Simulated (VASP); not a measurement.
# Band-edge properties of C, part 3 of 5

Aim: the gap of C, the masses at its band edges and their response to strain. The start is a cell from a database of measured crystal structures.

VASP 6.6.1, plane waves and PAW; the level of theory is named at each step.

So far, gap on the k-mesh (eV): step 2 (relaxation of the atoms) 4.13.

## Step 5: Dielectric tensor, Born charges and zone-centre modes (continued)

Level of this step: PBE; plane waves and PAW (C) (VASP).

From OUTCAR (step 5):

```text
   k-points           NKPTS =    195   k-points in BZ     NKDIM =    195   number of bands    NBANDS=     10

   NELECT =       8.0000    total number of electrons

  Total        0.1740836      0.1740836      0.1740836     -0.0000000      0.0000000      0.0000000
  in kB       24.5874795     24.5874795     24.5874795     -0.0000000      0.0000000      0.0000000
  external PRESSURE =      24.5874795 kB  Pullay stress =       0.0000000 kB

 POSITION                                       TOTAL-FORCE (eV/Angst)
 -----------------------------------------------------------------------------------
      1.78337      1.78337      1.78337         0.000000      0.000000     -0.000000
      2.67505      2.67505      2.67505        -0.000000     -0.000000      0.000000
 -----------------------------------------------------------------------------------
    total drift:                                0.000000     -0.000000      0.000000

 MACROSCOPIC STATIC DIELECTRIC TENSOR (including local field effects in DFT)
 ------------------------------------------------------
           5.821565     0.000000    -0.000000
          -0.000000     5.821565     0.000000
           0.000000     0.000000     5.821565
 ------------------------------------------------------

 PIEZOELECTRIC TENSOR (including local field effects)  for field in x, y, z        (C/m^2)
          XX          YY          ZZ          XY          YZ          ZX
  --------------------------------------------------------------------------------
  x    -0.00000     0.00000     0.00000     0.00000     0.00000     0.00000
  y    -0.00000     0.00000    -0.00000     0.00000     0.00000    -0.00000
  z    -0.00000     0.00000     0.00000     0.00000     0.00000     0.00000

 BORN EFFECTIVE CHARGES (including local field effects) (in |e|, cummulative output)
 ---------------------------------------------------------------------------------
 ion    1
    1    -0.00000     0.00000     0.00000
    2     0.00000    -0.00000     0.00000
    3     0.00000     0.00000    -0.00000
 ion    2
    1     0.00000     0.00000     0.00000
    2     0.00000     0.00000     0.00000
    3     0.00000     0.00000     0.00000

 Eigenvectors and eigenvalues of the dynamical matrix
 ----------------------------------------------------

   1 f  =   38.963532 THz   244.815090 2PiTHz 1299.683522 cm-1   161.140147 meV
             X         Y         Z           dx          dy          dz
      1.783370  1.783370  1.783370     0.000000   -0.707107    0.000000
      2.675055  2.675055  2.675055     0.000000    0.707107    0.000000

   2 f  =   38.963532 THz   244.815090 2PiTHz 1299.683522 cm-1   161.140147 meV
             X         Y         Z           dx          dy          dz
      1.783370  1.783370  1.783370    -0.707107    0.000000    0.000000
      2.675055  2.675055  2.675055     0.707107    0.000000    0.000000

   3 f  =   38.963532 THz   244.815090 2PiTHz 1299.683522 cm-1   161.140147 meV
             X         Y         Z           dx          dy          dz
      1.783370  1.783370  1.783370     0.000000    0.000000   -0.707107
      2.675055  2.675055  2.675055     0.000000    0.000000    0.707107

   4 f  =    0.000000 THz     0.000000 2PiTHz    0.000000 cm-1     0.000000 meV
             X         Y         Z           dx          dy          dz
      1.783370  1.783370  1.783370     0.707107    0.000000    0.000000
      2.675055  2.675055  2.675055     0.707107    0.000000    0.000000

   5 f  =    0.000000 THz     0.000000 2PiTHz    0.000000 cm-1     0.000000 meV
             X         Y         Z           dx          dy          dz
      1.783370  1.783370  1.783370     0.000000    0.707107    0.000000
      2.675055  2.675055  2.675055     0.000000    0.707107    0.000000

   6 f  =    0.000000 THz     0.000000 2PiTHz    0.000000 cm-1     0.000000 meV
             X         Y         Z           dx          dy          dz
      1.783370  1.783370  1.783370     0.000000    0.000000    0.707107
      2.675055  2.675055  2.675055     0.000000    0.000000    0.707107

 MACROSCOPIC STATIC DIELECTRIC TENSOR IONIC CONTRIBUTION
 ------------------------------------------------------
           0.000000     0.000000     0.000000
           0.000000     0.000000     0.000000
           0.000000     0.000000     0.000000
 ------------------------------------------------------

 ELASTIC MODULI CONTR FROM IONIC RELAXATION (kBar)
 Direction    XX          YY          ZZ          XY          YZ          ZX
 --------------------------------------------------------------------------------
 XX          -0.0000      0.0000      0.0000     -0.0000      0.0000      0.0000
 YY           0.0000     -0.0000      0.0000     -0.0000     -0.0000     -0.0000
 ZZ           0.0000      0.0000     -0.0000      0.0000     -0.0000      0.0000
 XY          -0.0000     -0.0000      0.0000    -37.9188      0.0000     -0.0000
 YZ           0.0000     -0.0000     -0.0000      0.0000    -37.9188      0.0000
 ZX           0.0000     -0.0000      0.0000     -0.0000      0.0000    -37.9188
 --------------------------------------------------------------------------------

 PIEZOELECTRIC TENSOR IONIC CONTR  for field in x, y, z        (C/m^2)
          XX          YY          ZZ          XY          YZ          ZX
  --------------------------------------------------------------------------------
  x     0.00000    -0.00000    -0.00000    -0.00000    -0.00000     0.00000
  y     0.00000    -0.00000     0.00000     0.00000     0.00000    -0.00000
  z    -0.00000    -0.00000     0.00000    -0.00000     0.00000    -0.00000

[... 9 parts as in an earlier step ...]

[... 1 further part left out ...]
```

Energies printed during the response cycles are not total energies of the cell.

Numbers from this step:

```yaml
irreducible_k_points: 195
pressure_of_the_cell: 2.459 GPa
largest_force_of_the_cell: 0 eV/Å
conduction_bottom_at_k: 0.3889, 0.3889, 0
gap_on_the_k_mesh: 4.148 eV
```

Electronic dielectric tensor with local fields:

```
5.82 0.00 0.00
0.00 5.82 0.00
0.00 0.00 5.82
```

The ionic part of the static dielectric tensor vanishes.

The Born effective charge vanishes on all sites.

No line of the infrared spectrum has any intensity.

Transverse limit, no LO-TO splitting. Modes at Γ:

```
mode  frequency (cm⁻¹)  symmetry  IR
   1               0.0  acoustic   0
   2               0.0  acoustic   0
   3               0.0  acoustic   0
   4            1299.7       T2g   0
   5            1299.7       T2g   0
   6            1299.7       T2g   0
```

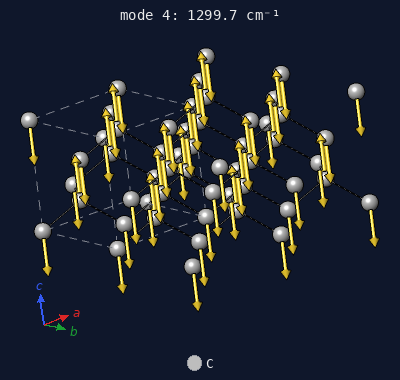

Displacement patterns of mode 4 at Γ; arrows are exaggerated. Bonds to atoms that aren't drawn are left out. 2×2×1 conventional cells are drawn. Some periodic images of atoms are drawn too.

## Step 6: Bands on the mesh of the strain series

The unstrained gap is taken on the mesh of the strained cells, so that mesh errors cancel.

Contents of INCAR:

```
SYSTEM = C
PREC = Accurate
ENCUT = 520
EDIFF = 1E-06
NELM = 100
ISMEAR = 0
SIGMA = 0.02
LREAL = .FALSE.
ALGO = Normal
GGA = PE
NBANDS = 16
LORBIT = 11
LWAVE = .FALSE.
LCHARG = .FALSE.
KPAR = 4
ISIF = 2
```

Contents of POSCAR:

```
C
1.0
    0.0000000000      1.7833700000      1.7833700000
    1.7833700000      0.0000000000      1.7833700000
    1.7833700000      1.7833700000      0.0000000000
C
2
Direct
    0.5000000000      0.5000000000      0.5000000000
    0.7500000000      0.7500000000      0.7500000000
```

Contents of KPOINTS:

```
Automatic mesh
0
Gamma
14 14 14
0 0 0
```

Contents of KPOINTS_OPT:

```
Line mode
16
Line-mode
Reciprocal
  0.00000000   0.00000000   0.00000000 GAMMA
  0.50000000   0.00000000   0.50000000 X

  0.50000000   0.00000000   0.50000000 X
  0.50000000   0.25000000   0.75000000 W

  0.50000000   0.25000000   0.75000000 W
  0.37500000   0.37500000   0.75000000 K

  0.37500000   0.37500000   0.75000000 K
  0.00000000   0.00000000   0.00000000 GAMMA

  0.00000000   0.00000000   0.00000000 GAMMA
  0.50000000   0.50000000   0.50000000 L

  0.50000000   0.50000000   0.50000000 L
  0.62500000   0.25000000   0.62500000 U

  0.62500000   0.25000000   0.62500000 U
  0.50000000   0.25000000   0.75000000 W

  0.50000000   0.25000000   0.75000000 W
  0.50000000   0.50000000   0.50000000 L

  0.50000000   0.50000000   0.50000000 L
  0.37500000   0.37500000   0.75000000 K

  0.62500000   0.25000000   0.62500000 U
  0.50000000   0.00000000   0.50000000 X
```

PAW data sets: C (PBE family, release 64).

Launch:

```
$ mpirun -np 4 vasp_std
```

What it wrote:

```text
[... set-up lines as in an earlier step ...]
 entering main loop
       N       E                     dE             d eps       ncg     rms          rms(c)
DAV:   1     0.384987003555E+01    0.38499E+01   -0.44066E+03  3472   0.481E+02
DAV:   2    -0.185124000935E+02   -0.22362E+02   -0.21593E+02  4456   0.112E+02
DAV:   3    -0.188238890886E+02   -0.31149E+00   -0.31137E+00  3792   0.100E+01
DAV:   4    -0.188241144879E+02   -0.22540E-03   -0.22540E-03  4408   0.340E-01
DAV:   5    -0.188241146789E+02   -0.19094E-06   -0.19096E-06  3784   0.831E-03    0.556E+00
DAV:   6    -0.183445473958E+02    0.47957E+00   -0.16987E-01  3712   0.242E+00    0.332E+00
DAV:   7    -0.181833396719E+02    0.16121E+00   -0.22313E-01  3888   0.278E+00    0.779E-01
DAV:   8    -0.181852281835E+02   -0.18885E-02   -0.88711E-03  3704   0.542E-01    0.666E-02
DAV:   9    -0.181852437740E+02   -0.15590E-04   -0.30381E-05  4432   0.338E-02    0.238E-02
DAV:  10    -0.181852691923E+02   -0.25418E-04   -0.16917E-05  3784   0.259E-02    0.406E-03
DAV:  11    -0.181852690398E+02    0.15243E-06   -0.13083E-07  3240   0.245E-03
   1 F= -.18185269E+02 E0= -.18185269E+02  d E =-.277436-104
 Start KPOINTS_OPT (optional k-point list driver)
k-point batch [1-104\160]
       N       E                     dE             ncg
DAV:   1     0.321409534969E+04   -0.33036E+05     3384
DAV:   2     0.836757265488E+03   -0.23773E+04     4336
DAV:   3     0.801712566225E+03   -0.35045E+02     3912
DAV:   4     0.801688093818E+03   -0.24472E-01     4384
DAV:   5     0.801688075153E+03   -0.18664E-04     3912
DAV:   6     0.801688075135E+03   -0.18370E-07     3512
k-point batch [105-160\160]
       N       E                     dE             ncg
DAV:   1     0.157136704186E+05   -0.23145E+05     1880
DAV:   2     0.144161012468E+05   -0.12976E+04     2352
DAV:   3     0.143991800111E+05   -0.16921E+02     2184
DAV:   4     0.143991695479E+05   -0.10463E-01     2384
DAV:   5     0.143991695408E+05   -0.70122E-05     2216
DAV:   6     0.143991695408E+05   -0.74160E-08     1888
```

The job ended after 15 s (4 MPI ranks of AMD EPYC 7R43, shared host; peak memory 0.43 GiB; 54 s of CPU time).

Parts of OUTCAR (step 6):

```text
   k-points           NKPTS =    104   k-points in BZ     NKDIM =    104   number of bands    NBANDS=     16

   NELECT =       8.0000    total number of electrons

 E-fermi :  10.0330

 k-point     2 :       0.0714    0.0000    0.0000
  band No.  band energies     occupation
      1     -11.6059      2.00000
      2       8.7965      2.00000
      3       9.4869      2.00000
      4       9.4869      2.00000
      5      15.6380      0.00000
      6      15.6380      0.00000
      7      15.8764      0.00000
      8      23.1835      0.00000
      9      29.2643      0.00000
    ...

  Total        0.1741585      0.1741585      0.1741585      0.0000000      0.0000000     -0.0000000
  in kB       24.5980668     24.5980668     24.5980668      0.0000000      0.0000000     -0.0000000
  external PRESSURE =      24.5980668 kB  Pullay stress =       0.0000000 kB

  FREE ENERGIE OF THE ION-ELECTRON SYSTEM (eV)
  ---------------------------------------------------
  free  energy   TOTEN  =       -18.1852690398 eV

  energy  without entropy=      -18.1852690398  energy(sigma->0) =      -18.18526904

[... 12 parts as in an earlier step ...]

[... 5 further parts left out ...]
```

This step gave:

| Quantity | Value |
| --- | --- |
| SCF cycles | 11 |
| bands | 16 |
| irreducible k-points | 104 |
| Fermi energy | 10.03 eV |
| pressure | 2.460 GPa |
| least gap on mesh and path | 4.129 eV |
| conduction bottom at k | 0.3667, 0, 0.3667 |

Electronic bands along the path, in eV, zero at the valence-band top; v1 is the highest filled band, c1 the lowest empty one:

| point | v3 | v2 | v1 | c1 | c2 | c3 | c4 |
| --- | --- | --- | --- | --- | --- | --- | --- |
| Γ | 0.00 | 0.00 | 0.00 | 5.59 | 5.59 | 5.59 | 13.33 |
| X | -12.76 | -6.30 | -6.30 | 4.76 | 4.76 | 16.81 | 16.81 |
| W | -11.97 | -8.32 | -8.32 | 10.62 | 10.62 | 12.32 | 12.32 |
| K | -11.73 | -9.32 | -5.36 | 5.68 | 10.75 | 14.37 | 15.63 |
| Γ | 0.00 | 0.00 | 0.00 | 5.59 | 5.59 | 5.59 | 13.33 |
| L | -13.37 | -2.80 | -2.80 | 8.46 | 8.46 | 8.85 | 15.70 |
| U | -11.73 | -9.32 | -5.36 | 5.68 | 10.75 | 14.37 | 15.63 |
| W | -11.97 | -8.32 | -8.32 | 10.62 | 10.62 | 12.32 | 12.32 |
| L | -13.37 | -2.80 | -2.80 | 8.46 | 8.46 | 8.85 | 15.70 |
| K | -11.73 | -9.32 | -5.36 | 5.68 | 10.75 | 14.37 | 15.63 |
| jump to U | -11.73 | -9.32 | -5.36 | 5.68 | 10.75 | 14.37 | 15.63 |
| X | -12.76 | -6.30 | -6.30 | 4.76 | 4.76 | 16.81 | 16.81 |

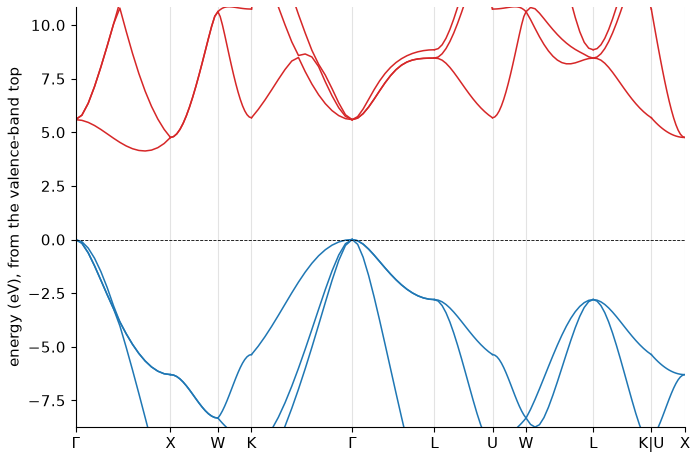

Electronic bands along the path; lines of filled and empty bands in two colours.

The path shows an indirect gap of 4.13 eV (valence top at Γ, conduction bottom between Γ and X). The least direct gap is 5.59 eV.

## Step 7: Strained cell, atoms relaxed, strain hydrostatic -0.5 %

Strain can move atoms inside the cell where symmetry leaves them free, so a relaxation comes before the gap is read.

INCAR, as its differences from that of step 6:

```diff
@@ -10,3 +10,3 @@
 GGA = PE
-NBANDS = 16
+NBANDS = 10
 LORBIT = 11
@@ -15,2 +15,5 @@
 KPAR = 4
+IBRION = 2
+NSW = 30
 ISIF = 2
+EDIFFG = -0.003
```

Contents of POSCAR:

```
C
1.0
    0.0000000000      1.7744531500      1.7744531500
    1.7744531500      0.0000000000      1.7744531500
    1.7744531500      1.7744531500      0.0000000000
C
2
Direct
    0.5000000000      0.5000000000      0.5000000000
    0.7500000000      0.7500000000      0.7500000000
```

KPOINTS is that of step 6.

Launch:

```
$ mpirun -np 4 vasp_std
```

What it wrote:

```text
[... set-up lines as in an earlier step ...]
 entering main loop
       N       E                     dE             d eps       ncg     rms          rms(c)
DAV:   1     0.812408784939E+00    0.81241E+00   -0.49277E+03  2178   0.773E+02
DAV:   2    -0.185203367414E+02   -0.19333E+02   -0.18787E+02  2908   0.128E+02
DAV:   3    -0.188466792445E+02   -0.32634E+00   -0.32572E+00  2444   0.137E+01
DAV:   4    -0.188472609497E+02   -0.58171E-03   -0.58169E-03  2240   0.698E-01
DAV:   5    -0.188472616651E+02   -0.71546E-06   -0.71545E-06  2386   0.239E-02    0.567E+00
DAV:   6    -0.183457347211E+02    0.50153E+00   -0.27958E-01  2168   0.398E+00    0.339E+00
DAV:   7    -0.181770018794E+02    0.16873E+00   -0.33613E-01  2272   0.442E+00    0.784E-01
DAV:   8    -0.181787877017E+02   -0.17858E-02   -0.80207E-03  2174   0.723E-01    0.439E-02
DAV:   9    -0.181788208592E+02   -0.33158E-04   -0.65818E-05  2542   0.692E-02    0.241E-02
DAV:  10    -0.181788407802E+02   -0.19921E-04   -0.15402E-05  2154   0.379E-02    0.511E-03
DAV:  11    -0.181788408305E+02   -0.50288E-07   -0.19722E-07  1868   0.446E-03
   1 F= -.18178841E+02 E0= -.18178841E+02  d E =-.181788E+02
 curvature:   0.00 expect dE= 0.000E+00 dE for cont linesearch  0.000E+00
 trial: gam= 0.00000 g(F)=  0.387E-48 g(S)=  0.000E+00 ort = 0.000E+00 (trialstep = 0.100E+01)
 search vector abs. value=  0.100E-09
 reached required accuracy - stopping structural energy minimisation
```

It took 7 s on 4 MPI ranks; peak memory 0.35 GiB.

OUTCAR, selected parts (step 7):

```text
   ENCUT  =  520.0 eV  38.22 Ry    6.18 a.u.   4.67  4.67  4.67*2*pi/ulx,y,z

   NELECT =       8.0000    total number of electrons

 E-fermi :  10.1636

 k-point     1 :       0.0000    0.0000    0.0000
  band No.  band energies     occupation
      1     -11.7317      2.00000
      2       9.9488      2.00000
      3       9.9488      2.00000
      4       9.9488      2.00000
      5      15.5802      0.00000
      6      15.5802      0.00000
      7      15.5802      0.00000
      8      23.6272      0.00000
      9      29.4362      0.00000
    ...

  Total        0.6493217      0.6493217      0.6493217      0.0000000     -0.0000000      0.0000000
  in kB       93.0994068     93.0994068     93.0994068      0.0000000     -0.0000000      0.0000000
  external PRESSURE =      93.0994068 kB  Pullay stress =       0.0000000 kB

 POSITION                                       TOTAL-FORCE (eV/Angst)
 -----------------------------------------------------------------------------------
      1.77445      1.77445      1.77445         0.000000      0.000000      0.000000
      2.66168      2.66168      2.66168        -0.000000     -0.000000     -0.000000
 -----------------------------------------------------------------------------------
    total drift:                                0.000000     -0.000000      0.000000

  FREE ENERGIE OF THE ION-ELECTRON SYSTEM (eV)
  ---------------------------------------------------
  free  energy   TOTEN  =       -18.1788408305 eV

  energy  without entropy=      -18.1788408305  energy(sigma->0) =      -18.17884083

[... 7 parts as in an earlier step ...]

[... 10 further parts left out ...]
```

The forces vanish from the start, and no atom moves.

This step gave:

```
bands                          : 10
free energy (TOTEN)            : -18.18 eV
Fermi energy                   : 10.16 eV
pressure                       : 9.310 GPa
conduction bottom at k         : 0.3571, 0.3571, 0
gap on the k-mesh              : 4.163 eV
least direct gap on the k-mesh : 5.631 eV
```

(Continued in part 4 of 5.)

[Lines on the potential files, build, host, timing and source positions are cut from VASP's logs without a mark.]

[Logs are printed without paths, hosts, clocks, repeated set-up lines and the standing remarks that a program may print on its own settings, such as how far it seeks lower states.]

[Hosts, paths, dates, database ids (printed as entryN), source tags and the programs' standing remarks are cut or masked in the printed files.]

[In band tables of VASP the shares of atoms and orbitals are scaled to a sum of 1 inside the atoms' spheres.]
